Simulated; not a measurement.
## MgTi2Si4O12: field-gradient calculation (part 1 of 2)

- system: MgTi2Si4O12 (C2, 19 atoms in the cell)
- method: DFT, PBE, plane waves, PAW, spin-polarised

The structure derives from a Materials Project entry. Figures and captions count atoms from 1; the log counts them from 0 in places.

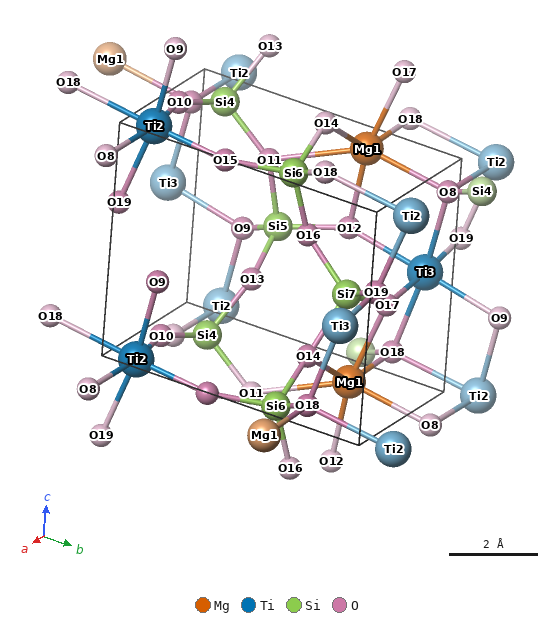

Figure 1. The structure (ball-and-stick view of the cell of the calculation, seen slightly off an axis; neighbours outside the cell are drawn fainter; atoms are numbered from 1 in the order of the input). An atom can appear more than once, as a periodic image.

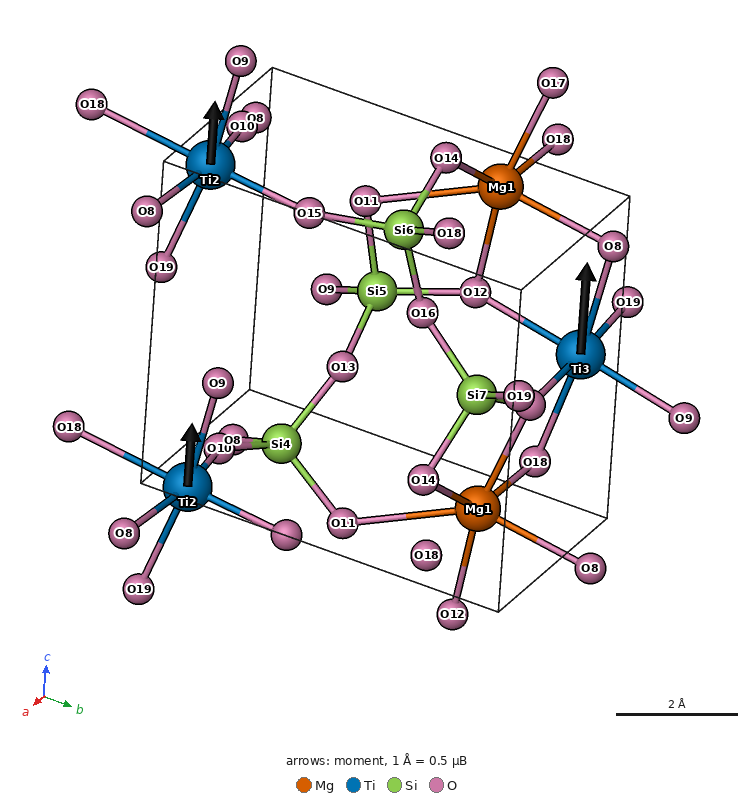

Figure 2. Magnetic moments of the sites as black arrows (ball-and-stick view of the cell of the calculation, seen slightly off an axis; bonded neighbours outside the cell are drawn too; atoms are numbered from 1 in the order of the input); small moments hardly show. The run is collinear, so the axis drawn is arbitrary. Site moments: Ti3 (0.77 μB); Ti2 (0.54 μB). They are counted near the atoms and needn't add up to the moment of the cell.

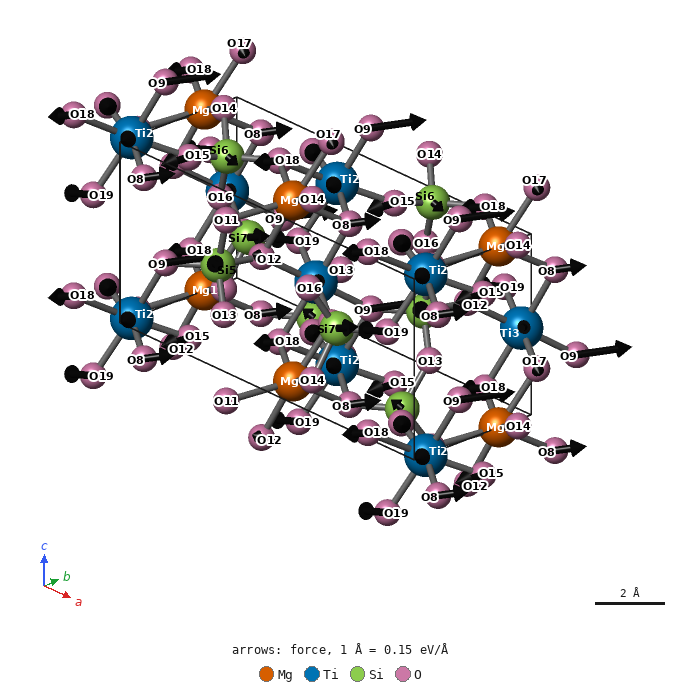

Figure 3. Forces on the atoms as black arrows (ball-and-stick view of the cell 2 times as large as that of the calculation, set on its symmetry axes, seen slightly off an axis; bonded neighbours outside the cell are drawn too; atoms are numbered from 1 in the order of the input). The largest act on O9, O19 (0.25 eV/Å); O10, O15 (0.17 eV/Å); O8, O18 (0.14 eV/Å); Si5, Si7 (0.11 eV/Å), among others. The geometry is not a stationary point of this energy.

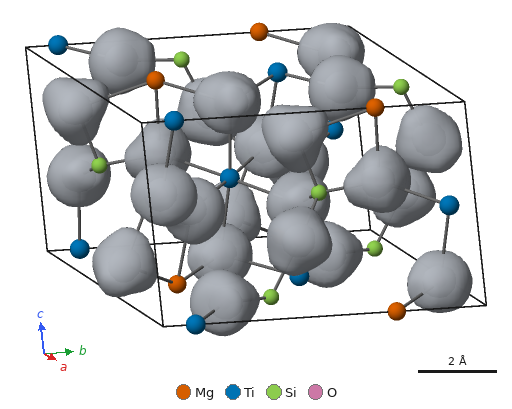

Figure 4. Isosurface of the ELF at 0.75 (grey), seen slightly off an axis. Only the valence region is drawn (cores and ρ < 0.01 e/Å³ removed). Sticks mark near contacts. The outline is the cell set on symmetry axes. Values along the shortest contacts: Si–O (1.60 Å): the ELF peaks at about 0.85 between the atoms (a polar covalent bond). Ti–O (1.91 Å): the ELF is about 0.20 at the midpoint. Core electrons are frozen (PAW), so the fields are smoothed inside the atomic spheres.

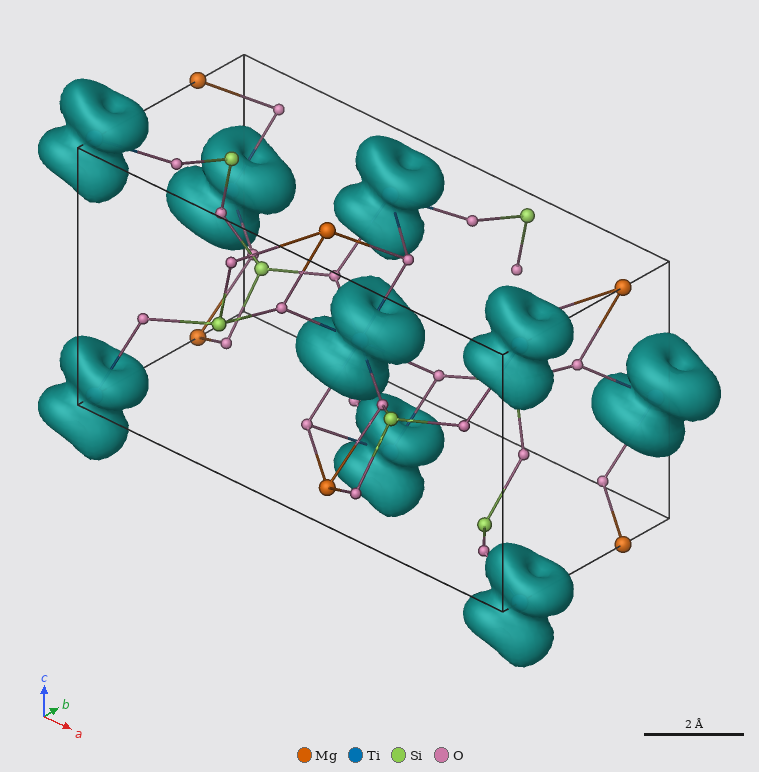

Figure 5. Isosurface of the spin density (up minus down) at +0.04 e/Å³ (teal), seen slightly off an axis. Sticks mark near contacts. The outline is the cell set on symmetry axes. The cell of the calculation (19 atoms) carries 2.0 μB net.

These pictures come from the run below.

**Input**
```yaml
crystal:
  lattice:
    - [4.974013644, -4.3921341947, 0.0]
    - [4.974013644, 4.3921341947, 0.0]
    - [-1.8602958132, 0.0, 5.0225757244]
  atoms:
    - { symbol: Mg, position: [0.277198, 0.722802, 0.0] }
    - { symbol: Ti, position: [0.899448, 0.100552, 0.0], spin: 1.0 }
    - { symbol: Ti, position: [0.081009, 0.918991, 0.5], spin: 1.0 }
    - { symbol: Si, position: [0.389104, 0.205937, 0.027861] }
    - { symbol: Si, position: [0.208367, 0.387226, 0.521257] }
    - { symbol: Si, position: [0.794063, 0.610896, 0.972139] }
    - { symbol: Si, position: [0.612774, 0.791633, 0.478743] }
    - { symbol: O, position: [0.214172, 0.02408, 0.916326] }
    - { symbol: O, position: [0.042005, 0.202822, 0.404463] }
    - { symbol: O, position: [0.62082, 0.101756, 0.038548] }
    - { symbol: O, position: [0.334094, 0.373063, 0.831369] }
    - { symbol: O, position: [0.129789, 0.633125, 0.59274] }
    - { symbol: O, position: [0.361947, 0.349944, 0.316815] }
    - { symbol: O, position: [0.626937, 0.665906, 0.168631] }
    - { symbol: O, position: [0.898244, 0.37918, 0.961452] }
    - { symbol: O, position: [0.650056, 0.638053, 0.683185] }
    - { symbol: O, position: [0.366875, 0.870211, 0.40726] }
    - { symbol: O, position: [0.97592, 0.785828, 0.083674] }
    - { symbol: O, position: [0.797178, 0.957995, 0.595537] }
magnetization:
  spin_polarized: true
kpoints:
  mp_grid: { grid: [4, 4, 5], shift: [0.5, 0.5, 0.5] }
scf:
  occupations: { method: fermi_dirac, width: 0.02 }
  mixing: { algorithm: msr1, beta: 0.1, ndim: 16 }
hamiltonian:
  xc: pbe
  pseudopotentials: { kind: paw }
output:
  forces: true
  stress: true
  populations: true
  efg:
    quadrupole_moments_barn: { Mg: 0.1994, Ti: 0.247, O: -0.02558 }
    contact_densities: true
  write_density: true
  write_potential: true
  elf: true
  volumetric_format: npy
basis:
  xc_grid: 1
```

Run as:
```bash
dft run input.yaml --threads 2 --pin off --max-ram 5120MiB --backend cpu --events-out ev --progress --plain --runs-dir out
```

**Log**
```
Engine: dft, x86_64-unknown-linux-gnu
Pseudopotentials: kind: paw
Pseudopotential: Mg, paw, valence charge 10, recommended cutoff 420 eV (normal), Mg.paw
Pseudopotential: Ti, paw, valence charge 12, recommended cutoff 420 eV (normal), Ti.paw
Pseudopotential: Si, paw, valence charge 4, recommended cutoff 420 eV (normal), Si.paw
Pseudopotential: O, paw, valence charge 6, recommended cutoff 420 eV (normal), O.paw
Functional definition: PBE
  parameter kappa = 0.804
  parameter beta = 0.06672455060314922
  exchange = pbe_x(kappa = kappa, mu = beta*pi^2/3)
  correlation = pbe_c(beta = beta)
Crystal: 19 atoms, lattice volume = 219.452 Å³
Basis set: ecut = 420 eV, 4271 PW (Γ)
Bands: 81, of which v1, the nominal top of the filled ones, is band 61 counted from 1 (60 counted from 0)
Symmetry: 2 space group operations
Space group: C2 (ITA 5), of the structure as read, at distance tolerance 6.0e-5 Å
Magnetic group: BNS 5.13 (UNI 20), of the structure as read, at distance tolerance 6.0e-5 Å
k-points: 26 of 80 (time reversal used)
Non-local potential: Mg, projectors of the file, l = 0: 3, l = 1: 2, l = 2: 1
Non-local potential: Ti, projectors of the file, l = 0: 3, l = 1: 2, l = 2: 3, l = 3: 1
Non-local potential: Si, projectors of the file, l = 0: 2, l = 1: 2, l = 2: 2
Non-local potential: O, projectors of the file, l = 0: 2, l = 1: 2, l = 2: 1
PAW form: soft (Blöchl's): semilocal exchange-correlation on the pseudo side does not see the compensation charge
PAW one-centre angular grid: Mg, 110 points (default); XC on 64 Gauss nodes
PAW one-centre angular grid: Ti, 590 points (default); XC on 64 Gauss nodes
PAW one-centre angular grid: Si, 110 points (default); XC on 64 Gauss nodes
PAW one-centre angular grid: O, 110 points (default); XC on 64 Gauss nodes
Initial density: superposition of atomic densities (chi_scale 0.1, normalization cell, long waves kept (reshape's long-wave potential 0.32 eV rms))
Starting moments: Σ|m| = 2 μB on 2 of 19 sites
Initial wavefunctions: pseudopotential atomic-orbital guess
Functional: x = pbe(κ = 0.804, μ = 0.2195149727645171), c = pbe(β = 0.06672455060314922)
SCF iter   1: F=—  HF=-16306.267313 eV  |F-HF|=—  |Δ(HF+E_count)|=         —  Δρ=5.61e-2 (↑5.61e-2 ↓4.89e-2)  dr2=3.11e1  dr2_m=5.10e-1  M=2.000 μB ∫|m|=2.163 μB  β_m=0.10  ethr=3.10e-3  ⟨swp⟩=6.1  Hψ=17229  notcnv=0  defer=91
Mixer restart at iter 1: flushing history
preconditioner: auto → Resta (q_TF=auto, 2.474 Å⁻¹)  ε∞=4.3  [insulator: Δε(μ)=0.162 eV  Ē_g=13.598 eV  σ=0.020 eV  W_gap=0.96  n_scr=56 (ndim 16)  ℏωp=24.8 eV  f_vac=0.023  D(μ)=0.40/eV (n_scr^D=0)  ε∞_Penn≈4.3]
spin=Collinear: Resta preconditioning applied to the charge; magnetization (m = ρ↑ − ρ↓) channel mixes plain (no charge-response kernel on spin).
SCF iter   2: F=—  HF=-16304.250516 eV  |F-HF|=—  |Δ(HF+E_count)|=    2.02e0  Δρ=4.69e-2 (↑4.69e-2 ↓4.18e-2)  dr2=2.35e1  dr2_m=3.07e-1  M=2.000 μB ∫|m|=2.152 μB  β_m=0.39  ethr=3.10e-3  ⟨swp⟩=2.0  Hψ=5277  notcnv=0  defer=625
SCF iter   3: F=—  HF=-16298.421709 eV  |F-HF|=—  |Δ(HF+E_count)|=    5.83e0  Δρ=1.31e-2 (↑1.31e-2 ↓1.27e-2)  dr2=1.43e0  dr2_m=1.24e-2  M=2.000 μB ∫|m|=2.106 μB  β_m=0.50  ethr=3.10e-3  ⟨swp⟩=3.0  Hψ=8136  notcnv=0  defer=625
SCF iter   4: F=—  HF=-16298.169929 eV  |F-HF|=—  |Δ(HF+E_count)|=   2.52e-1  Δρ=6.55e-3 (↑6.55e-3 ↓4.78e-3)  dr2=2.56e-1  dr2_m=1.16e-2  M=2.000 μB ∫|m|=2.099 μB  β_m=0.56  ethr=1.17e-3  ⟨swp⟩=3.6  Hψ=7258  notcnv=0  defer=626
SCF iter   5: F=—  HF=-16298.203179 eV  |F-HF|=—  |Δ(HF+E_count)|=   3.32e-2  Δρ=1.84e-3 (↑1.84e-3 ↓1.75e-3)  dr2=3.51e-2  dr2_m=2.20e-4  M=2.000 μB ∫|m|=2.100 μB  β_m=0.67  ethr=2.10e-4  ⟨swp⟩=2.3  Hψ=7869  notcnv=0  defer=626
SCF iter   6: F=—  HF=-16298.215392 eV  |F-HF|=—  |Δ(HF+E_count)|=   1.22e-2  Δρ=7.26e-4 (↑7.26e-4 ↓6.68e-4)  dr2=5.43e-3  dr2_m=8.07e-5  M=2.000 μB ∫|m|=2.099 μB  β_m=0.81  ethr=2.88e-5  ⟨swp⟩=2.5  Hψ=7226  notcnv=0  defer=626
SCF iter   7: F=—  HF=-16298.218877 eV  |F-HF|=—  |Δ(HF+E_count)|=   3.48e-3  Δρ=4.10e-4 (↑4.10e-4 ↓2.64e-4)  dr2=9.97e-4  dr2_m=5.19e-5  M=2.000 μB ∫|m|=2.099 μB  β_m=0.90  ethr=4.45e-6  ⟨swp⟩=2.0  Hψ=6840  notcnv=0  defer=626
SCF iter   8: F=—  HF=-16298.219303 eV  |F-HF|=—  |Δ(HF+E_count)|=   4.27e-4  Δρ=1.95e-4 (↑1.95e-4 ↓1.87e-4)  dr2=2.53e-4  dr2_m=2.40e-6  M=2.000 μB ∫|m|=2.098 μB  β_m=0.79  ethr=8.17e-7  ⟨swp⟩=2.0  Hψ=7036  notcnv=0  defer=626
SCF iter   9: F=—  HF=-16298.219292 eV  |F-HF|=—  |Δ(HF+E_count)|=   1.11e-5  Δρ=8.86e-5 (↑8.86e-5 ↓5.49e-5)  dr2=3.64e-5  dr2_m=2.44e-6  M=2.000 μB ∫|m|=2.098 μB  β_m=0.84  ethr=2.07e-7  ⟨swp⟩=2.0  Hψ=6579  notcnv=0  defer=626
SCF iter  10: F=—  HF=-16298.219306 eV  |F-HF|=—  |Δ(HF+E_count)|=   1.36e-5  Δρ=1.76e-5 (↑1.76e-5 ↓1.25e-5)  dr2=2.41e-6  dr2_m=7.59e-8  M=2.000 μB ∫|m|=2.098 μB  β_m=0.92  ethr=2.98e-8  ⟨swp⟩=2.0  Hψ=6931  notcnv=0  defer=626
SCF iter  11: F=—  HF=-16298.933281 eV  |F-HF|=—  |Δ(HF+E_count)|=         —  Δρ=3.18e-2 (↑3.15e-2 ↓3.18e-2)  dr2=6.53e-2  dr2_m=1.96e0  M=0.016 μB ∫|m|=1.431 μB  β_m=1.00  ethr=1.98e-9  ⟨swp⟩=2.0  Hψ=7174  notcnv=0  defer=626
Mixer restart at iter 11: flushing history
SCF iter  12: F=—  HF=-16298.040992 eV  |F-HF|=—  |Δ(HF+E_count)|=   8.92e-1  Δρ=3.42e-3 (↑2.86e-3 ↓3.42e-3)  dr2=7.61e-3  dr2_m=1.64e-2  M=-0.000 μB ∫|m|=1.580 μB  β_m=0.92  ethr=4.10e-5  ⟨swp⟩=4.6  Hψ=9659  notcnv=0  defer=626
SCF iter  13: F=—  HF=-16298.051535 eV  |F-HF|=—  |Δ(HF+E_count)|=   1.05e-2  Δρ=1.55e-3 (↑1.55e-3 ↓1.25e-3)  dr2=3.76e-3  dr2_m=2.72e-3  M=-0.001 μB ∫|m|=1.641 μB  β_m=0.96  ethr=6.24e-6  ⟨swp⟩=3.6  Hψ=8751  notcnv=0  defer=538
SCF iter  14: F=—  HF=-16298.053458 eV  |F-HF|=—  |Δ(HF+E_count)|=         —  Δρ=9.76e-4 (↑8.90e-4 ↓9.76e-4)  dr2=5.59e-3  dr2_m=1.03e-4  M=-0.001 μB ∫|m|=1.661 μB  ethr=3.08e-6  ⟨swp⟩=2.0  Hψ=7808  notcnv=0  defer=538
Mixer restart at iter 14: flushing history
SCF iter  15: F=—  HF=-16298.219308 eV  |F-HF|=—  |Δ(HF+E_count)|=         —  Δρ=2.75e-5 (↑2.75e-5 ↓8.87e-6)  dr2=3.65e-6  dr2_m=3.22e-7  M=2.000 μB ∫|m|=2.098 μB  β_m=0.96  ethr=1.98e-9  ⟨swp⟩=5.1  Hψ=12789  notcnv=0  defer=531
SCF iter  16: F=—  HF=-16298.219307 eV  |F-HF|=—  |Δ(HF+E_count)|=   6.40e-7  Δρ=6.21e-5 (↑6.21e-5 ↓1.17e-5)  dr2=1.30e-5  dr2_m=1.91e-6  M=2.000 μB ∫|m|=2.098 μB  β_m=0.64  ethr=1.98e-9  ⟨swp⟩=2.0  Hψ=8017  notcnv=0  defer=531  recentre
SCF iter  17: F=—  HF=-16298.219307 eV  |F-HF|=—  |Δ(HF+E_count)|=   4.66e-7  Δρ=1.30e-5 (↑1.30e-5 ↓1.84e-6)  dr2=6.87e-7  dr2_m=8.17e-8  M=2.000 μB ∫|m|=2.098 μB  β_m=0.82  ethr=1.98e-9  ⟨swp⟩=2.0  Hψ=7336  notcnv=0  defer=531
SCF iter  18: F=—  HF=-16298.219307 eV  |F-HF|=—  |Δ(HF+E_count)|=   1.05e-7  Δρ=3.58e-6 (↑3.58e-6 ↓2.85e-6)  dr2=8.06e-8  dr2_m=2.24e-9  M=2.000 μB ∫|m|=2.098 μB  β_m=0.73  ethr=5.63e-10  ⟨swp⟩=1.5  Hψ=4380  notcnv=0  defer=531
SCF iter  19: F=—  HF=-16298.219307 eV  |F-HF|=—  |Δ(HF+E_count)|=   6.06e-9  Δρ=1.97e-6 (↑1.97e-6 ↓9.91e-7)  dr2=2.07e-8  dr2_m=1.82e-9  M=2.000 μB ∫|m|=2.098 μB  β_m=0.77  ethr=6.61e-11  ⟨swp⟩=2.0  Hψ=6630  notcnv=0  defer=531
SCF iter  20: F=—  HF=-16298.219307 eV  |F-HF|=—  |Δ(HF+E_count)|=   5.02e-9  Δρ=2.54e-6 (↑2.54e-6 ↓7.61e-7)  dr2=2.88e-8  dr2_m=2.78e-9  M=2.000 μB ∫|m|=2.098 μB  β_m=0.68  ethr=1.69e-11  ⟨swp⟩=2.2  Hψ=5848  notcnv=0  defer=531
SCF iter  21: F=—  HF=-16298.219307 eV  |F-HF|=—  |Δ(HF+E_count)|=  3.47e-10  Δρ=1.99e-6 (↑1.99e-6 ↓1.54e-7)  dr2=1.75e-8  dr2_m=1.84e-9  M=2.000 μB ∫|m|=2.098 μB  β_m=0.70  ethr=1.69e-11  ⟨swp⟩=1.0  Hψ=4214  notcnv=0  defer=531
iter 22 did not close the SCF: its close was put off for a magnetic moment that had not settled (scf_convergence_deferred on its scf_iter line)
SCF iter  22: F=-16298.219307 eV  HF=-16298.219307 eV  |F-HF|=4.41e-8  |Δ(HF+E_count)|=   2.19e-9  Δρ=3.20e-6 (↑3.20e-6 ↓2.01e-7)  dr2=4.86e-8  dr2_m=4.65e-9  M=2.000 μB ∫|m|=2.098 μB  β_m=0.82  ethr=1.44e-11  ⟨swp⟩=14.0  Hψ=28424  notcnv=0
SCF iter  23: F=-16298.219307 eV  HF=-16298.219307 eV  |F-HF|=5.46e-11  |Δ(HF+E_count)|=   1.59e-9  Δρ=1.13e-7 (↑1.13e-7 ↓2.73e-8)  dr2=6.81e-11  dr2_m=5.36e-12  M=2.000 μB ∫|m|=2.098 μB  ethr=1.44e-11  ⟨swp⟩=5.0  Hψ=18996  notcnv=0
SCF 1 converged in 23 iterations: F = -16298.219307 eV  dr2 = 6.81e-11
  greatest PAW one-centre occupation: 1.000 electrons in one spin orbital (limit 2), on the Mg atom at site 0 (counted from 0), in its partial waves of l = 0
SCF converged after 23 iterations
Magnetization: 2.0000 μB (62.0000 up, 60.0000 down)
Absolute magnetization: 2.0984 μB (∫|ρ↑−ρ↓|, with the PAW one-centre terms)
Spin contamination: 0.0067 ħ² per cell (⟨S²⟩ above its minimum at these occupations)
Per-site moments (μB) at R_I (Å): [(0.001509462486326178, 0.8678324553842974), (0.5361511159590389, 0.7886496744722932), (0.7711082755665417, 0.8441857444359356), (0.001664278627808036, 0.659611953233568), (0.0029136636102888853, 0.6713661725035642), (0.0016642786278079178, 0.659611953233568), (0.0029136636102889716, 0.6713661725035641), (0.0016329121872240906, 0.6866373105644319), (0.003537678866831645, 0.6757286949702226), (0.0017047386400882495, 0.659611953233568), (0.0006388585016597167, 0.6875468677285334), (-0.00018504173010317558, 0.6713661725035642), (0.0004812936934766242, 0.6744502148026693), (0.0006388585016596596, 0.6875468677285335), (0.001704738640088382, 0.659611953233568), (0.000481293693476721, 0.6744502148026693), (-0.00018504173010305139, 0.6713661725035641), (0.0016329121872240906, 0.6866373105644323), (0.0035376788668316835, 0.6757286949702225)]
Free energy (F): -16298.219307 eV
Harris-Foulkes:  -16298.219307 eV  (|F-HF|=5.46e-11)
Internal energy: -16298.219194 eV  (E = F + TS)
E sigma→0 (E₀):  -16298.219251 eV
Entropy (-TS):   -0.000113 eV (-0.006 meV/atom)
Fermi energy:    8.995215 eV
--- Per-component energies (eV) ---
  E_band       = -961.393948
  E_kinetic    = 2928.974401
  E_local      = -9272.977394  (includes V_loc(G=0)·N_el)
  E_nonlocal   = 780.559416
  E_hartree    = 3513.238576
  E_xc         = -1338.683347
  E_vxc        = -1609.759894  (∫ρ·V_xc dr)
  E_paw        = -6342.130860  (= ΣΔE_a)
  E_vpaw       = -814.698102  (= ΣTr[D̂ρ^β])
  E_aug_tail   = 0.030562  (compensation charges beyond the density's cutoff)
  E_ewald      = -6567.230548
  E_smearing   = -0.000113  (= −TS)
  E_closure    = 0.000000  (closes the sum)
  Σ components = -16298.219307   (vs F -16298.219307, Δ=0.00e0)
```

The run behind this (19 atoms in its input) took 4.8 min on 2 threads of Intel Xeon at 2.5 GHz (Skylake/Cascade Lake), with a peak memory of 1.3 GiB. The host was shared, and the program was a development build.
